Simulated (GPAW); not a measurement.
# Band structures of BaO, BaS and BaTe

BaO, BaS and BaTe in one structure type (Fm3̄m), each calculated in GPAW with the PBE functional. They differ in one element alone, O, S and Te, which stand in one column of the periodic table. Each panel has its zero at its own valence-band top.

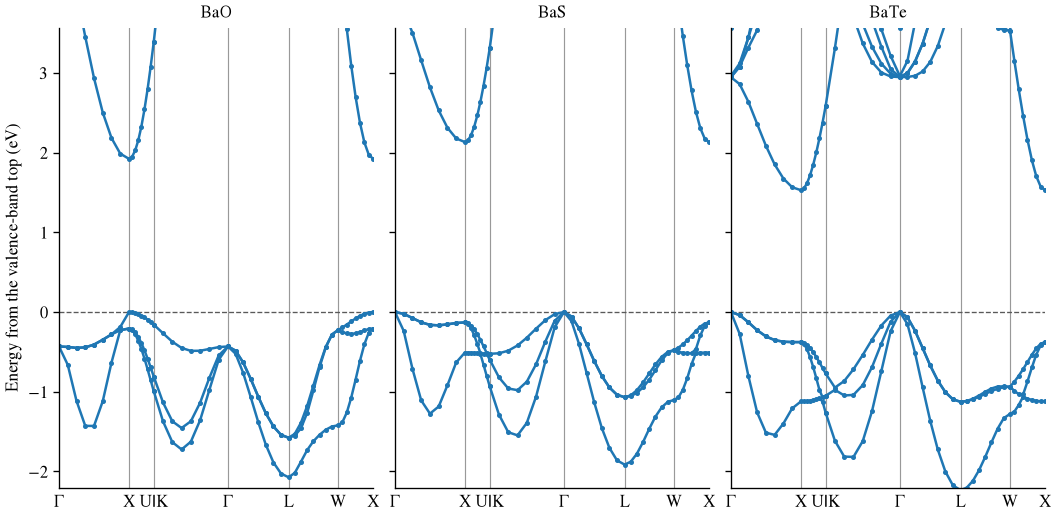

| compound | a (Å) | gap on the path (eV) | kind | valence top | conduction bottom |
| --- | --- | --- | --- | --- | --- |
| BaO | 5.50 | 1.92 | direct | X | X |
| BaS | 6.39 | 2.13 | indirect | Γ | X |
| BaTe | 6.99 | 1.53 | indirect | Γ | X |

The gap doesn't follow the column: BaO has 1.92 eV, BaS has 2.13 eV and BaTe has 1.53 eV. BaO is direct, BaS is indirect and BaTe is indirect. Spin–orbit coupling is left out, which matters most for the heaviest of them.

Wall times in the study that this comes from, which may hold more runs than are used here (GPAW, PBE, 2 atoms), on shared hosts:

| run | formula | k-mesh | cutoff | hardware | wall time |
| --- | --- | --- | --- | --- | --- |
| SCF | BaO | 8×8×8 | 600 eV | 4 MPI ranks of Arm Neoverse V2 | 6 s |
| bands | BaO | – | 600 eV | 4 MPI ranks of Arm Neoverse V2 | 5.9 s |
| SCF | BaS | 6×6×6 | 450 eV | 4 MPI ranks of AMD EPYC 7571 | 15 s |
| bands | BaS | – | 450 eV | 4 MPI ranks of AMD EPYC 7571 | 19 s |
| SCF | BaTe | 6×6×6 | 450 eV | 4 MPI ranks of Arm Neoverse V2 | 4.7 s |
| bands | BaTe | – | 450 eV | 4 MPI ranks of Arm Neoverse V2 | 7.2 s |

Each time is that of one step. Some steps read the files of earlier runs, which need not all be listed here.
